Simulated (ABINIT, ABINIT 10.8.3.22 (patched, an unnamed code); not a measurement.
# InP (F-43m): G0W0 on several meshes in ABINIT

Aim: the GW shift of InP (F-43m) against the k mesh.

Program: ABINIT 10.8.3.22 (patched build). Level of theory: PBE and many-body steps on it, plane waves. Results are calculated unless marked as measured.

The database entry behind the starting cell differs from later determinations by our own check (0.1 to 0.3 % short, probably kX units), so it need not match the best structure at ambient conditions.

## (1) Set-up

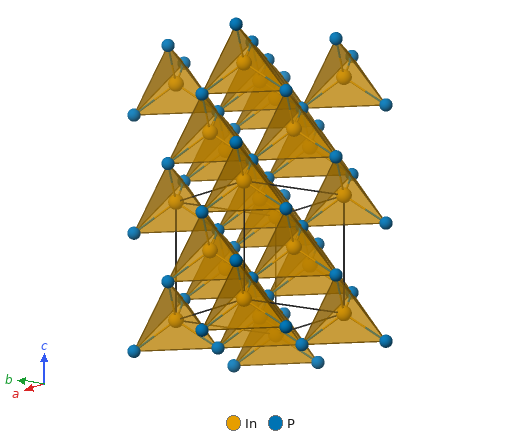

The starting structure, seen from a free direction (indium orange, phosphorus blue). 1×1×2 cells are drawn. This picture shows the conventional cell, with its axes. Some periodic images of atoms are drawn too.

The cell and positions come from the Crystallography Open Database and are kept as given unless a step says otherwise.

## (2) Empty states on the mesh, 4×4×4 mesh, 98 bands

This step: ABINIT 10.8.3.22 (patched build); DFT, PBE, plane waves, norm-conserving pseudopotentials.

The sums over transitions need many empty states on a uniform mesh; this step solves for them.

Contents of run.abi:

```
acell 3*1.0 Angstrom
rprim 
  0.000000000000 2.930500000000 2.930500000000
  2.930500000000 -0.000000000000 2.930500000000
  2.930500000000 2.930500000000 0.000000000000
ntypat 2
znucl 49 15
natom 2
typat 1 2
xred 
  0.000000000000 0.000000000000 0.000000000000
  0.250000000000 0.250000000000 0.250000000000
pp_dirpath "pseudos"
pseudos "In.upf, P.upf"
ecut 31
ngkpt 4 4 4
nshiftk 1
shiftk 0 0 0
kptopt 1
chksymbreak 0
iscf -2
irdden 1
istwfk *1
nband 98
nbdbuf 8
tolwfr 1e-09
nstep 60
prtvol 0
indata_prefix "in"
outdata_prefix "out"
tmpdata_prefix "tmp"
```

Started as:

```
$ abinit run.abi > log
```

Numbers of over 12 decimals in the logs are rounded to 6 here.

The log of the run:

```text
.Version 10.8.3.22 of ABINIT. v10.8.2 released Aug 2026.

 Symmetries : space group F-4 3 m (#216); Bravais cF (face-center cubic)
[... echo of the input left out ...]
== DATASET  1 ==================================================================
-   mpi_nproc: 1, omp_nthreads: -1 (-1 if OMP is not activated)

--- !DatasetInfo
iteration_state: {dtset: 1, }
dimensions: {natom: 2, nkpt: 8, mband: 98, nsppol: 1, nspinor: 1, nspden: 1, mpw: 2826, }
cutoff_energies: {ecut:  31.0, pawecutdg:  -1.0, }
[...]
2.73536    2.73536    2.74328    2.75533    2.75533    2.75533    2.81355    2.81355
   2.83581    2.83581    2.83581    2.98832    2.98898    2.98964    2.99969    3.00005
   3.00195    3.00427
 prteigrs : prtvol=0 or 1, do not print more k-points.

== END DATASET(S) ==============================================================
================================================================================

 -outvars: echo values of variables after computation  --------
            nband          98
             nkpt           8
          spgroup         216
 [... the other variables as echoed above ...]

 Calculation completed.
```

The job ended after 58 s (1 MPI rank of Intel Xeon Platinum 8375C at 2.90GHz (Ice Lake), shared host; peak memory 0.09 GiB).

This step gave:

```
gap                                                           : 0.7094 eV
k of the valence top                                          : 0, 0, 0
k of the conduction bottom                                    : 0, 0, 0
least direct gap                                              : 0.7094 eV
k points computed                                             : 8
lowest point of the top converged band, above the valence top : 68.9618 eV
```

On this mesh the gap is 0.709 eV.

The density comes from a self-consistent run that is not shown.

## (3) Screening, 4×4×4 mesh, 42 bands, screening to 114.3 eV

The RPA dielectric matrix is built and inverted for each q.

This step: RPA screening on PBE, plane waves, norm-conserving pseudopotentials.

Changes to run.abi since step 2:

```diff
@@ -20,10 +20,11 @@
 chksymbreak 0
-iscf -2
-irdden 1
 istwfk *1
-nband 98
-nbdbuf 8
-tolwfr 1e-09
-nstep 60
-prtvol 0
+occopt 1
+irdwfk 1
+optdriver 3
+nband 42
+ecuteps 4.2
+inclvkb 2
+awtr 1
+symchi 1
 indata_prefix "in"
```

Started as:

```
$ abinit run.abi > log
```

The log of the run:

```text
.Version 10.8.3.22 of ABINIT. v10.8.2 released Aug 2026.

 Symmetries : space group F-4 3 m (#216); Bravais cF (face-center cubic)
[... echo of the input left out ...]
== DATASET  1 ==================================================================
-   mpi_nproc: 1, omp_nthreads: -1 (-1 if OMP is not activated)

--- !DatasetInfo
iteration_state: {dtset: 1, }
dimensions: {natom: 2, nkpt: 8, mband: 42, nsppol: 1, nspinor: 1, nspden: 1, mpw: 2826, }
cutoff_energies: {ecut:  31.0, pawecutdg:  -1.0, }
electrons: {nelect:   1.80000000E+01, charge:   0.00000000E+00, occopt:   1.00000000E+00, tsmear:   1.00000000E-02, }

 SCREENING: Calculation of the susceptibility and dielectric matrices

 Based on a program developped by R.W. Godby, V. Olevano, G. Onida, and L. Reining.
 Incorporated in ABINIT by V. Olevano, G.-M. Rignanese, and M. Torrent.
.Using double precision arithmetic ; gwpc =  8

[... cell and pseudopotentials left out ...]
--------------------------------------------------------------------------------

 ==== K-mesh for the wavefunctions ====
 Number of points in the irreducible wedge :     8
[... list of points left out ...]
 Together with 24 symmetry operations and time-reversal symmetry
 yields    64 points in the full Brillouin Zone.

 ==== Q-mesh for the screening function ====
 Number of points in the irreducible wedge :     8
[... list of points left out ...]
 Together with 24 symmetry operations and time-reversal symmetry
 yields    64 points in the full Brillouin Zone.

 setmesh: FFT mesh size selected  =    27x   27x   27
          total number of points  =        19683

 vcoul_init : cutoff-mode = AUXILIARY_FUNCTION
 q-points for optical limit:   1
     1)      0.000010    0.000020    0.000030

- screening: taking advantage of time-reversal symmetry
- Maximum band index for partially occupied states nbvw = 9
- Remaining bands to be divided among processors   nbcw = 33
- Number of bands treated by each node ~33

 Number of electrons calculated from density =   18.0000; Expected =   18.0000
 average of density, n =  0.052993
 r_s =    1.6516
 omega_plasma =   22.2058 [eV]

 calculating chi0 at frequencies [eV] :
  1    0.000000E+00    0.000000E+00
  2    0.000000E+00    2.220578E+01

--------------------------------------------------------------------------------
  q-point number  1        q = ( 0.000000, 0.000000, 0.000000) [r.l.u.]
--------------------------------------------------------------------------------
[... chi0 elements left out ...]
 For q-point:  0.000010 0.000020 0.000030
  dielectric constant =  42.9793
  dielectric constant without local fields =  45.5240

  Average fulfillment of the sum rule on Im[epsilon] for q-point    1 :     46.16  [%]
[... wings left out ...]
  q-point number  2        q = ( 0.250000, 0.000000, 0.000000) [r.l.u.]
--------------------------------------------------------------------------------
[... chi0 elements left out ...]
  Average fulfillment of the sum rule on Im[epsilon] for q-point    2 :     67.30  [%]

 [... 6 further q-points ...]
```

Run time: 16 s. Hardware: 1 MPI rank; peak memory 0.18 GiB.

This step gave:

```yaml
eps_infinity_with_local_fields_on_this_mesh_along_the_program_s_q_direction: 42.98
the_same_without_local_fields: 45.52
plasma_frequency: 22.21 eV
plane_waves_in_the_screening_matrix: 137
```

Local fields lower ε∞ by 6 %. On a Γ-centred mesh this coarse the value itself is usually too large, while a short band sum pulls it down.

## (4) 4×4×4

The self-energy is evaluated for the states that the input lists, and the levels follow from it, in one-shot runs by the linearised quasiparticle equation.

This step: G0W0 on PBE, plane waves, norm-conserving pseudopotentials.

Changes to run.abi since step 3:

```diff
@@ -23,8 +23,15 @@
 irdwfk 1
-optdriver 3
+optdriver 4
 nband 42
+gwcalctyp 0
+ecutsigx 31
+symsigma 1
+nkptgw 1
+kptgw 
+  0.0000000000 0.0000000000 0.0000000000
+bdgw 
+  7 13
 ecuteps 4.2
-inclvkb 2
-awtr 1
-symchi 1
+irdscr 1
+ppmodel 1
 indata_prefix "in"
```

Started as:

```
$ abinit run.abi > log
```

The log of the run:

```text
.Version 10.8.3.22 of ABINIT. v10.8.2 released Aug 2026.

 Symmetries : space group F-4 3 m (#216); Bravais cF (face-center cubic)
[... echo of the input left out ...]
== DATASET  1 ==================================================================
-   mpi_nproc: 1, omp_nthreads: -1 (-1 if OMP is not activated)

--- !DatasetInfo
iteration_state: {dtset: 1, }
dimensions: {natom: 2, nkpt: 8, mband: 42, nsppol: 1, nspinor: 1, nspden: 1, mpw: 2826, }
cutoff_energies: {ecut:  31.0, pawecutdg:  -1.0, }
electrons: {nelect:   1.80000000E+01, charge:   0.00000000E+00, occopt:   1.00000000E+00, tsmear:   1.00000000E-02, }

 SIGMA: Calculation of the GW corrections

 Based on a program developped by R.W. Godby, V. Olevano, G. Onida, and L. Reining.
 Incorporated in ABINIT by V. Olevano, G.-M. Rignanese, and M. Torrent.
.Using double precision arithmetic ; gwpc =  8

[... cell and pseudopotentials left out ...]
--------------------------------------------------------------------------------

 ==== K-mesh for the wavefunctions ====
 Number of points in the irreducible wedge :     8
[... list of points left out ...]
 Together with 24 symmetry operations and time-reversal symmetry
 yields    64 points in the full Brillouin Zone.

 ==== Q-mesh for screening function ====
 Number of points in the irreducible wedge :     8
[... list of points left out ...]
 Together with 24 symmetry operations and time-reversal symmetry
 yields    64 points in the full Brillouin Zone.

 vcoul_init : cutoff-mode = AUXILIARY_FUNCTION
 q-points for optical limit:   1
     1)      0.000010    0.000020    0.000030
 setmesh: FFT mesh size selected  =    40x   40x   40
          total number of points  =        64000

 Number of electrons calculated from density =   18.0000; Expected =   18.0000
 average of density, n =  0.052993
 r_s =    1.6516
 omega_plasma =   22.2058 [eV]

 === KS Band Gaps ===
  >>>> For spin  1
   Minimum direct gap =   0.7094 [eV], located at k-point      :   0.0000  0.0000  0.0000
   Fundamental gap    =   0.7094 [eV], Top of valence bands at :   0.0000  0.0000  0.0000
                                       Bottom of conduction at :   0.0000  0.0000  0.0000
 SIGMA fundamental parameters:
 PLASMON POLE MODEL  1
 number of plane-waves for SigmaX                 2741
 number of plane-waves for SigmaC and W            137
 number of plane-waves for wavefunctions          2741
 number of bands                                    42
 number of independent spin polarizations            1
 number of spinorial components                      1
 number of k-points in IBZ                           8
 number of q-points in IBZ                           8
 number of symmetry operations                      24
 number of k-points in BZ                           64
 number of q-points in BZ                           64
 number of frequencies for dSigma/dE                 9
 frequency step for dSigma/dE [eV]                0.25
 number of omega for Sigma on real axis              0
 max omega for Sigma on real axis  [eV]           0.00
 zcut for avoiding poles [eV]                     0.10

 EPSILON^-1 parameters (SCR file):
 dimension of the eps^-1 matrix on file            137
 dimension of the eps^-1 matrix used               137
 number of plane-waves for wavefunctions          2741
 number of bands                                    42
 number of q-points in IBZ                           8
 number of frequencies                               2
 number of real frequencies                          1
 number of imag frequencies                          1

 matrix elements of self-energy operator (all in [eV])

 Perturbative Calculation

--- !SelfEnergy_ee
iteration_state: {dtset: 1, }
kpoint     : [   0.000,    0.000,    0.000, ]
spin       : 1
KS_gap     :    0.709
QP_gap     :    1.021
Delta_QP_KS:    0.312
data: !SigmaeeData |
     Band     E0 <VxcDFT>   SigX SigC(E0)      Z dSigC/dE  Sig(E)    E-E0       E
        7   4.474 -12.528 -14.199   1.736   0.773  -0.293 -12.478   0.050   4.524
        8   4.474 -12.528 -14.199   1.736   0.773  -0.293 -12.478   0.050   4.524
        9   4.474 -12.528 -14.199   1.736   0.773  -0.293 -12.478   0.050   4.524
       10   5.183 -11.291  -7.493  -3.337   0.787  -0.271 -10.929   0.362   5.545
       11   8.562 -10.216  -6.368  -3.571   0.792  -0.263  -9.996   0.219   8.781
       12   8.562 -10.216  -6.368  -3.571   0.792  -0.263  -9.996   0.219   8.781
       13   8.562 -10.216  -6.368  -3.571   0.792  -0.263  -9.996   0.219   8.781

== END DATASET(S) ==============================================================
================================================================================

 -outvars: echo values of variables after computation  --------
           etotal      0.0000000000E+00
            nband          42
             nkpt           8
          spgroup         216
 [... the other variables as echoed above ...]

 Calculation completed.
```

The job ended after 4.4 s (1 MPI rank; peak memory 0.19 GiB).

This step gave:

| Item | Value |
| --- | --- |
| G0W0 gap on the points computed | 1.021 eV |
| starting gap on the mesh | 0.7094 eV |
| k of the valence top | 0, 0, 0 |
| k of the conduction bottom | 0, 0, 0 |
| Z at the valence top | 0.773 |
| Z at the conduction bottom | 0.787 |
| least direct G0W0 gap on the computed points | 1.021 eV |

The gap on the mesh goes from 0.71 eV to 1.02 eV, a correction of +0.31 eV.

## (5) Empty states on the mesh, 2×2×2 mesh, 46 bands

This step: DFT, PBE, plane waves, norm-conserving pseudopotentials.

Changes to run.abi since step 4:

```diff
@@ -15,3 +15,3 @@
 ecut 31
-ngkpt 4 4 4
+ngkpt 2 2 2
 nshiftk 1
@@ -20,18 +20,10 @@
 chksymbreak 0
+iscf -2
+irdden 1
 istwfk *1
-occopt 1
-irdwfk 1
-optdriver 4
-nband 42
-gwcalctyp 0
-ecutsigx 31
-symsigma 1
-nkptgw 1
-kptgw 
-  0.0000000000 0.0000000000 0.0000000000
-bdgw 
-  7 13
-ecuteps 4.2
-irdscr 1
-ppmodel 1
+nband 46
+nbdbuf 4
+tolwfr 1e-09
+nstep 60
+prtvol 0
 indata_prefix "in"
```

Started as:

```
$ abinit run.abi > log
```

The log of the run:

```text
.Version 10.8.3.22 of ABINIT. v10.8.2 released Aug 2026.

 Symmetries : space group F-4 3 m (#216); Bravais cF (face-center cubic)
[... echo of the input left out ...]
== DATASET  1 ==================================================================
-   mpi_nproc: 1, omp_nthreads: -1 (-1 if OMP is not activated)

--- !DatasetInfo
iteration_state: {dtset: 1, }
dimensions: {natom: 2, nkpt: 3, mband: 46, nsppol: 1, nspinor: 1, nspden: 1, mpw: 2788, }
cutoff_energies: {ecut:  31.0, pawecutdg:  -1.0, }
[...]
1.05086    1.05086    1.07230    1.07230    1.07263    1.07263    1.07263    1.20216
   1.38624    1.40841    1.40841    1.44822    1.44822    1.44822    1.46961    1.54363
   1.54363    1.54363    1.57717    1.57718    1.57718    1.59858
 prteigrs : prtvol=0 or 1, do not print more k-points.

== END DATASET(S) ==============================================================
================================================================================

 -outvars: echo values of variables after computation  --------
            nband          46
             nkpt           3
          spgroup         216
 [... the other variables as echoed above ...]

 Calculation completed.
```

It took 11 s on 1 MPI rank; peak memory 0.06 GiB.

This step gave:

```
gap                                                           : 0.7094 eV
k of the valence top                                          : 0, 0, 0
k of the conduction bottom                                    : 0, 0, 0
least direct gap                                              : 0.7094 eV
k points computed                                             : 3
lowest point of the top converged band, above the valence top : 36.54 eV
```

On this mesh the gap is 0.709 eV.

## (6) Screening, 2×2×2 mesh, 42 bands, screening to 114.3 eV

This step: RPA screening on PBE, plane waves, norm-conserving pseudopotentials.

Changes to run.abi since step 5:

```diff
@@ -20,10 +20,11 @@
 chksymbreak 0
-iscf -2
-irdden 1
 istwfk *1
-nband 46
-nbdbuf 4
-tolwfr 1e-09
-nstep 60
-prtvol 0
+occopt 1
+irdwfk 1
+optdriver 3
+nband 42
+ecuteps 4.2
+inclvkb 2
+awtr 1
+symchi 1
 indata_prefix "in"
```

Started as:

```
$ abinit run.abi > log
```

The log of the run:

```text
.Version 10.8.3.22 of ABINIT. v10.8.2 released Aug 2026.

 Symmetries : space group F-4 3 m (#216); Bravais cF (face-center cubic)
[... echo of the input left out ...]
== DATASET  1 ==================================================================
-   mpi_nproc: 1, omp_nthreads: -1 (-1 if OMP is not activated)

--- !DatasetInfo
iteration_state: {dtset: 1, }
dimensions: {natom: 2, nkpt: 3, mband: 42, nsppol: 1, nspinor: 1, nspden: 1, mpw: 2788, }
cutoff_energies: {ecut:  31.0, pawecutdg:  -1.0, }
electrons: {nelect:   1.80000000E+01, charge:   0.00000000E+00, occopt:   1.00000000E+00, tsmear:   1.00000000E-02, }

 SCREENING: Calculation of the susceptibility and dielectric matrices

 Based on a program developped by R.W. Godby, V. Olevano, G. Onida, and L. Reining.
 Incorporated in ABINIT by V. Olevano, G.-M. Rignanese, and M. Torrent.
.Using double precision arithmetic ; gwpc =  8

[... cell and pseudopotentials left out ...]
--------------------------------------------------------------------------------

 ==== K-mesh for the wavefunctions ====
 Number of points in the irreducible wedge :     3
[... list of points left out ...]
 Together with 24 symmetry operations and time-reversal symmetry
 yields     8 points in the full Brillouin Zone.

 ==== Q-mesh for the screening function ====
 Number of points in the irreducible wedge :     3
[... list of points left out ...]
 Together with 24 symmetry operations and time-reversal symmetry
 yields     8 points in the full Brillouin Zone.

 setmesh: FFT mesh size selected  =    27x   27x   27
          total number of points  =        19683

 vcoul_init : cutoff-mode = AUXILIARY_FUNCTION
 q-points for optical limit:   1
     1)      0.000010    0.000020    0.000030

- screening: taking advantage of time-reversal symmetry
- Maximum band index for partially occupied states nbvw = 9
- Remaining bands to be divided among processors   nbcw = 33
- Number of bands treated by each node ~33

 Number of electrons calculated from density =   18.0000; Expected =   18.0000
 average of density, n =  0.052993
 r_s =    1.6516
 omega_plasma =   22.2058 [eV]

 calculating chi0 at frequencies [eV] :
  1    0.000000E+00    0.000000E+00
  2    0.000000E+00    2.220578E+01

--------------------------------------------------------------------------------
  q-point number  1        q = ( 0.000000, 0.000000, 0.000000) [r.l.u.]
--------------------------------------------------------------------------------
[... chi0 elements left out ...]
 For q-point:  0.000010 0.000020 0.000030
  dielectric constant = 207.3972
  dielectric constant without local fields = 266.4676

  Average fulfillment of the sum rule on Im[epsilon] for q-point    1 :     45.26  [%]
[... wings left out ...]
  q-point number  2        q = ( 0.500000, 0.000000, 0.000000) [r.l.u.]
--------------------------------------------------------------------------------
[... chi0 elements left out ...]
  Average fulfillment of the sum rule on Im[epsilon] for q-point    2 :     58.07  [%]

 [... 1 further q-points ...]
```

Run time: 3 s. Hardware: 1 MPI rank; peak memory 0.1 GiB.

Numbers from this step:

```yaml
eps_infinity_with_local_fields_on_this_mesh_along_the_program_s_q_direction: 207.4
the_same_without_local_fields: 266.5
plasma_frequency: 22.21 eV
plane_waves_in_the_screening_matrix: 137
```

[end of part 1 of 2]

[Paths, hosts, dates, memory and timing lines, banners, echoed tables and standing remarks are left out of the program output.]

[Logs are printed without paths, hosts, clocks, repeated set-up lines and the standing remarks that a program may print on its own settings, such as how far it seeks lower states.]

[Runs of the session that timed out or met a known fault of the program may be left out.]

[Hosts, paths, dates, database ids (printed as entryN), source tags and the programs' standing remarks are cut or masked in the printed files.]

[G0W0 gaps are taken among the corrected bands and points alone; a level outside them can change the order at an edge.]

[Where the unnamed code stands beside ABINIT at settings called matched, ABINIT's density can come from a denser mesh and the files from another edition; pairs whose starting gaps differed by over 0.03 eV were left out, so agreement reads better than it is.]
